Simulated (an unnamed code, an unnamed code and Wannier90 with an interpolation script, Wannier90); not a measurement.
## G0W0 band structure of ZnCl2 (P4_2/nmc)

Wanted: quasiparticle gap and band widths of ZnCl2 (P4_2/nmc) over the whole zone.

Method: LDA, Wannier functions and G0W0, plane waves, PAW, in the unnamed code.

The database entry behind the starting cell has ideal inner coordinates that were not refined, so it need not match the best structure at ambient conditions.

### 1. Starting point

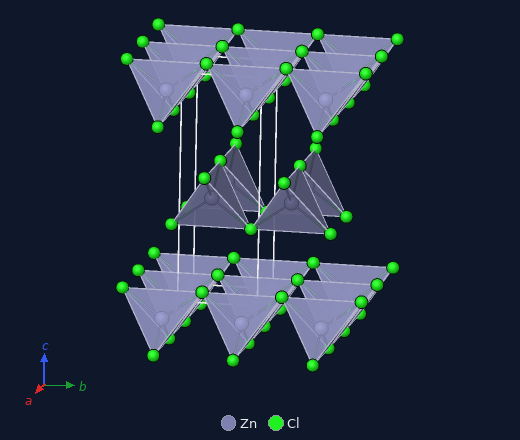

The starting structure, seen slightly off an axis (zinc blue, chlorine green). 2×2×1 cells are drawn. Some periodic images of atoms are drawn too.

The cell and positions come from the Crystallography Open Database and are kept as given unless a step says otherwise. The default PAW set here is soft_2. Its files were made with PBE.

### 2. LDA bands

The cheap functional maps the bands first; the places of the edges decide which points the dearer methods must see.

This step: DFT, LDA, plane waves, PAW.

File input.yaml:

```yaml
crystal:
  lattice:
    - [3.7, 0.0, 0.0]
    - [0.0, 3.7, 0.0]
    - [0.0, 0.0, 10.67]
  atoms:
    - { symbol: Zn, position: [0.0, 0.0, 0.0] }
    - { symbol: Zn, position: [0.5, 0.5, 0.5] }
    - { symbol: Cl, position: [0.0, 0.5, 0.125] }
    - { symbol: Cl, position: [0.0, 0.5, 0.625] }
    - { symbol: Cl, position: [0.5, 0.0, 0.375] }
    - { symbol: Cl, position: [0.5, 0.0, 0.875] }
kpoints:
  mp_grid: { grid: [4, 4, 2] }
  band_path:
    path:
      - [[0.0, 0.0, 0.0], [0.0, 0.5, 0.0], [0.5, 0.5, 0.0], [0.0, 0.0, 0.0], [0.0, 0.0, 0.5], [0.0, 0.5, 0.5], [0.5, 0.5, 0.5], [0.0, 0.0, 0.5]]
      - [[0.0, 0.5, 0.0], [0.0, 0.5, 0.5]]
      - [[0.5, 0.5, 0.0], [0.5, 0.5, 0.5]]
    npoints: 10
hamiltonian:
  xc: lda
scf:
  occupations: { method: fermi_dirac, width: 0.02 }
  n_extra_bands: 77
output:
  eigenvalues: true
  forces: true
  stress: true
  fatbands: true
  write_density: true
  write_potential: true
  elf: true
  volumetric_format: npy
```

Command:

```
dft run input.yaml --threads 4 --pin off --max-ram 18432MiB --backend cpu --events-out ev --progress --plain --runs-dir out
```

Numbers of over 12 decimals in the logs are rounded to 6 here.

The program printed:

```text
scf.n_extra_bands = 77 over 26 filled bands (N_el = 52.0): the run solves 103 bands
Engine: dft, aarch64-unknown-linux-gnu
Pseudopotentials: kind: paw
Pseudopotential: Zn, paw, valence charge 12, recommended cutoff 420 eV (normal), Zn.paw
Pseudopotential: Cl, paw, valence charge 7, recommended cutoff 420 eV (normal), Cl.paw
Functional definition: SPW92
  exchange = slater_x
  correlation = pw_c
Crystal: 6 atoms, lattice volume = 146.072 Å³
Basis set: ecut = 420 eV, 2859 PW (Γ)
Bands: 103, of which v1, the nominal top of the filled ones, is band 26 counted from 1 (25 counted from 0)
Symmetry: 16 space group operations
Space group: P42/nmc (ITA 137), of the structure as read, at distance tolerance 5.3e-5 Å
k-points: 12 of 32
Non-local potential: Zn, projectors of the file, l = 0: 2, l = 1: 2, l = 2: 3, l = 3: 1
Non-local potential: Cl, projectors of the file, l = 0: 2, l = 1: 2, l = 2: 2
PAW form: soft (Blöchl's): semilocal exchange-correlation on the pseudo side does not see the compensation charge
PAW frozen core: Zn, regenerated for the run's functional, and the local potential with it (the file was generated under x = pbe(κ = 0.804, μ = 0.219515), c = pbe(β = 0.066725))
PAW frozen core: Cl, regenerated for the run's functional, and the local potential with it (the file was generated under x = pbe(κ = 0.804, μ = 0.219515), c = pbe(β = 0.066725))
PAW one-centre angular grid: Zn, 590 points (default); XC on 64 Gauss nodes
PAW one-centre angular grid: Cl, 110 points (default); XC on 64 Gauss nodes
Initial density: superposition of atomic densities (neutral atoms: chi_scale 0, normalization atom), corrected by the library's trained network
Initial wavefunctions: pseudopotential atomic-orbital guess
Functional: x = slater, c = lda
SCF iter   1: F=—  HF=-10675.303686 eV  |F-HF|=—  |Δ(HF+E_count)|=         —  Δρ=7.03e-3  dr2=6.63e-2  ethr=1.77e-3  ⟨swp⟩=6.1  Hψ=6277  notcnv=0  defer=279
preconditioner: auto → Resta (q_TF=auto, 2.297 Å⁻¹)  ε∞=1.7  [insulator: Δε(μ)=3.418 eV  Ē_g=26.276 eV  σ=0.020 eV  W_gap=1.00  n_scr=26 (ndim 8)  ℏωp=22.2 eV  f_vac=0.078  D(μ)=0.00/eV (n_scr^D=0)  ε∞_Penn≈1.7]
SCF iter   2: F=—  HF=-10675.283360 eV  |F-HF|=—  |Δ(HF+E_count)|=   2.03e-2  Δρ=2.78e-3  dr2=7.18e-3  ethr=1.27e-4  ⟨swp⟩=2.0  Hψ=1496  notcnv=0  defer=825
SCF iter   3: F=—  HF=-10675.281662 eV  |F-HF|=—  |Δ(HF+E_count)|=   1.70e-3  Δρ=1.37e-3  dr2=1.47e-3  ethr=1.38e-5  ⟨swp⟩=2.0  Hψ=710  notcnv=0  defer=856
SCF iter   4: F=—  HF=-10675.281268 eV  |F-HF|=—  |Δ(HF+E_count)|=   3.94e-4  Δρ=4.49e-4  dr2=2.21e-4  ethr=2.83e-6  ⟨swp⟩=2.0  Hψ=699  notcnv=0  defer=856
SCF iter   5: F=—  HF=-10675.281149 eV  |F-HF|=—  |Δ(HF+E_count)|=   1.19e-4  Δρ=7.35e-5  dr2=5.61e-6  ethr=4.25e-7  ⟨swp⟩=2.0  Hψ=629  notcnv=0  defer=856
SCF iter   6: F=—  HF=-10675.281165 eV  |F-HF|=—  |Δ(HF+E_count)|=   1.62e-5  Δρ=1.61e-5  dr2=3.22e-7  ethr=1.08e-8  ⟨swp⟩=2.2  Hψ=552  notcnv=0  defer=856
SCF iter   7: F=-10675.281165 eV  HF=-10675.281165 eV  |F-HF|=2.03e-9  |Δ(HF+E_count)|=   2.38e-7  Δρ=1.91e-6  dr2=4.36e-9  ethr=1.92e-10  ⟨swp⟩=16.2  Hψ=9214  notcnv=0
SCF 1 converged in 7 iterations: F = -10675.281165 eV  dr2 = 4.36e-9
[...]
NSCF: frozen V_eff on 93 k-points
SCF converged after 7 iterations
Free energy (F): -10675.281165 eV
Harris-Foulkes:  -10675.281165 eV  (|F-HF|=2.03e-9)
Internal energy: -10675.281165 eV  (E = F + TS)
E sigma→0 (E₀):  -10675.281165 eV
Fermi energy:    3.357885 eV
--- Per-component energies (eV) ---
  E_band       = -168.382709
  E_kinetic    = 903.460442
  E_local      = -5547.162853  (includes V_loc(G=0)·N_el)
  E_nonlocal   = 1361.031596
  E_hartree    = 2250.172138
  E_xc         = -690.257888
  E_vxc        = -587.271642  (∫ρ·V_xc dr)
  E_paw        = -6019.278029  (= ΣΔE_a)
  E_vpaw       = -798.783219  (= ΣTr[D̂ρ^β])
  E_aug_tail   = -0.000339  (compensation charges beyond the density's cutoff)
  E_ewald      = -2937.122482
  E_core_change = 3.876250  (= ΣΔE_core)
  E_smearing   = -0.000000  (= −TS)
  E_closure    = 0.000000  (closes the sum)
  Σ components = -10675.281165   (vs F -10675.281165, Δ=0.00e0)
--- Forces (eV/Å), atoms counted from 1 ---
  atom   1  Zn     0.00000000     0.00000000     0.00000000
  atom   2  Zn     0.00000000     0.00000000    -0.00000000
  atom   3  Cl    -0.00000000     0.00000000    -0.24535336
  atom   4  Cl     0.00000000     0.00000000    -0.24535336
  atom   5  Cl    -0.00000000     0.00000000     0.24535336
  atom   6  Cl     0.00000000     0.00000000     0.24535336
  max |Σ_I F_I| component: 5.55e-17 eV/Å
--- Stress (GPa, compression-positive) ---
       -2.900490       0.000000      -0.000000
        0.000000      -2.900490       0.000000
       -0.000000       0.000000      -2.366415
  P = ⅓ Tr σ = -2.7225 GPa (-27.225 kbar)
--- Band table (eV; the first three rows and the last of 12) ---
  k-point 0: bands = [... 22 lower, 1.2777, 1.4705, 1.5947, 1.5947, 5.1032, 6.4153, 7.0660, 7.5091, ... 73 higher]
  k-point 1: bands = [... 22 lower, 1.3741, 1.3741, 1.5204, 1.5204, 5.7556, 5.7556, 7.2888, 7.2888, ... 73 higher]
  k-point 2: bands = [... 22 lower, 1.0498, 1.0812, 1.3205, 1.5446, 6.2089, 6.6310, 8.4891, 8.6203, ... 73 higher]
  k-point 11: bands = [... 22 lower, 0.1010, 0.1010, 0.4482, 0.4482, 7.7454, 7.7454, 8.1459, 8.1459, ... 73 higher]
```

Elapsed: 21 s, on 4 threads of Arm Neoverse V1, shared host; peak memory 0.92 GiB; 82 s of CPU time.

Numbers from this step:

```yaml
pressure: -2.722 GPa
filled_bands: 26
gap: 3.509 eV
valence_top_at: Γ
conduction_bottom_at: Γ
least_direct_gap: 3.509 eV
```

The gap is direct, at Γ.

Electronic bands along the path, in eV, zero at the top of the highest nominally filled band:

```
    point  band 23  band 24  band 25  band 26  band 27  band 28  band 29  band 30
        Γ    -0.32    -0.12     0.00     0.00     3.51     4.82     5.47     5.91
        X    -0.57    -0.57    -0.19    -0.19     4.99     4.99     7.96     7.96
        M    -1.55    -1.55    -1.09    -1.09     5.99     5.99     6.10     6.10
        Γ    -0.32    -0.12     0.00     0.00     3.51     4.82     5.47     5.91
        Z    -0.22    -0.22    -0.07    -0.07     4.16     4.16     5.69     5.69
        R    -0.82    -0.82    -0.19    -0.19     5.05     5.05     7.74     7.74
        A    -1.49    -1.49    -1.15    -1.15     6.15     6.15     6.55     6.55
        Z    -0.22    -0.22    -0.07    -0.07     4.16     4.16     5.69     5.69
jump to X    -0.57    -0.57    -0.19    -0.19     4.99     4.99     7.96     7.96
        R    -0.82    -0.82    -0.19    -0.19     5.05     5.05     7.74     7.74
jump to M    -1.55    -1.55    -1.09    -1.09     5.99     5.99     6.10     6.10
        A    -1.49    -1.49    -1.15    -1.15     6.15     6.15     6.55     6.55
```

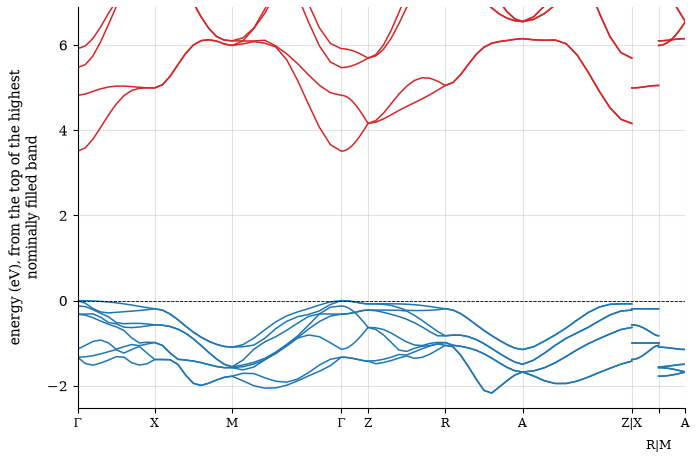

Electronic bands along the path; lines of filled and empty bands in two colours.

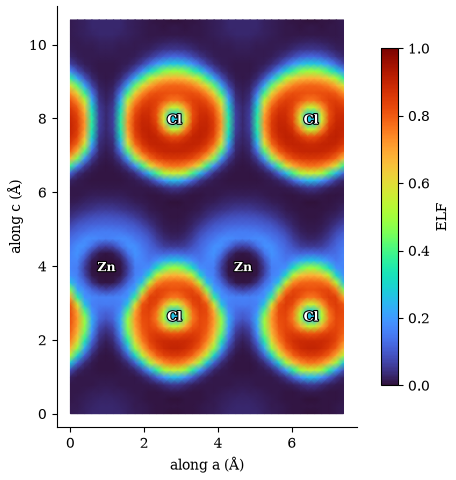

ELF in the ac plane at fractional y = 0.000, with atoms of Zn and Cl within 0.2 Å of it. It is the smooth field of the valence electrons, not physical close to the nuclei. The map starts off the cell's origin, so that atoms lie inside it.

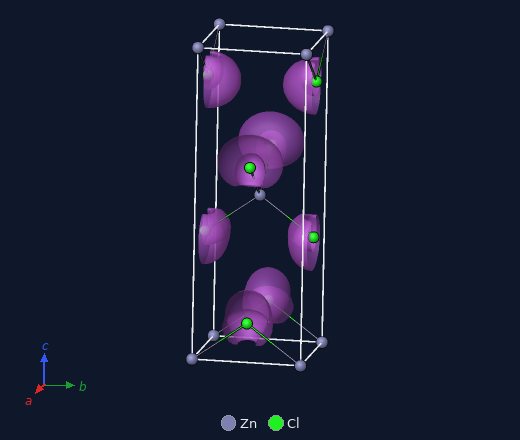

Surface of ELF = 0.83.

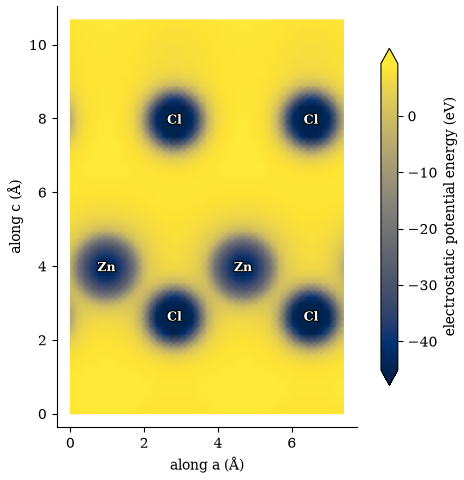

Electrostatic potential energy in the ac plane at fractional y = 0.000, with atoms of Zn and Cl within 0.2 Å of it. With pseudopotentials it is smooth inside the atoms' cores, unlike the true potential. The map starts off the cell's origin, so that atoms lie inside it.

### 3. Overlaps and projections on 8×8×4

This step: overlaps and projections of LDA states for Wannier90, plane waves, PAW.

input.yaml, the sections that differ from step 2:

```yaml
kpoints:
  mp_grid: { grid: [4, 4, 2] }
scf:
  occupations: { method: fixed }
  n_extra_bands: 77
output:
  wannier:
    kmesh: [8, 8, 4]
    projections: [{ species: Cl, l: p, shell: 3 }, { species: Zn, l: s, shell: 4 }]
    minimise: false
    seedname: w
    disentanglement: { window: [-2.92, 8.75], frozen_window: [-2.92, 5.7] }
# crystal, hamiltonian: as in step 2
```

The program printed:

```text
[...]
Crystal: 6 atoms, lattice volume = 146.072 Å³
Basis set: ecut = 420 eV, 2859 PW (Γ)
Bands: 103, of which v1, the nominal top of the filled ones, is band 26 counted from 1 (25 counted from 0)
Symmetry: 16 space group operations
[...]
k-points: 12 of 32
[...]
--- Band table (eV; the first three rows and the last of 12) ---
  k-point 0: bands = [... 22 lower, 1.2777, 1.4705, 1.5947, 1.5947, 5.1032, 6.4153, 7.0660, 7.5091, ... 73 higher]
  k-point 1: bands = [... 22 lower, 1.3741, 1.3741, 1.5204, 1.5204, 5.7556, 5.7556, 7.2888, 7.2888, ... 73 higher]
  k-point 2: bands = [... 22 lower, 1.0498, 1.0812, 1.3205, 1.5446, 6.2089, 6.6310, 8.4891, 8.6203, ... 73 higher]
  k-point 11: bands = [... 22 lower, 0.1010, 0.1010, 0.4482, 0.4482, 7.7454, 7.7454, 8.1459, 8.1459, ... 73 higher]
[key lines of the parts left out:]
SCF converged after 7 iterations
Free energy (F): -10675.281165 eV
Fermi energy:    1.594674 eV
```

It took 29 s on 4 threads; peak memory 1.6 GiB.

(Continued in part 2 of 3.)

[Paths, hosts, dates, memory and timing lines, banners, echoed tables and standing remarks are left out of the program output.]

[Logs are printed without paths, hosts, clocks, repeated set-up lines and the standing remarks that a program may print on its own settings, such as how far it seeks lower states.]

[Runs of the session that timed out or met a known fault of the program may be left out.]

[Hosts, paths, dates, database ids (printed as entryN), source tags and the programs' standing remarks are cut or masked in the printed files.]
